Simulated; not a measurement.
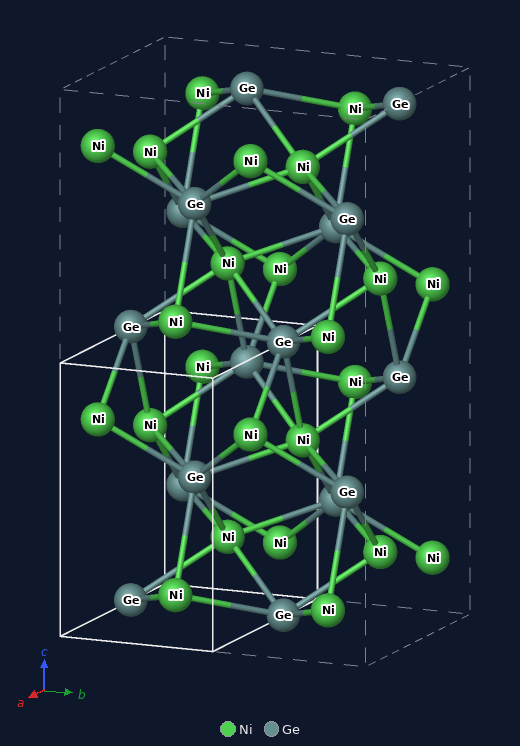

Drawn in the ball-and-stick manner and seen slightly off an axis. A 1×2×2 array of cells is drawn; the conventional unit cell has the solid edges.

Characterise what is shown.

It has the composition NiGe. The lattice is primitive orthorhombic and the space group Pnma (No. 62). With Z = 4, the cell contains 4 Ni, 4 Ge. Each Ni has six Ge. Ge bonds to six Ni. The bonds build a three-dimensional framework.

The structure was taken from a structure as deposited in the Crystallography Open Database. The picture shows the end point of a geometry optimisation with DFT PBE, scalar-relativistic, plane waves, PAW.

Timing: the PBE cell relaxation behind this took 2.4 min of wall time on 4 threads of Intel Xeon Platinum 8259CL (Skylake/Cascade Lake). Shared host; development build.
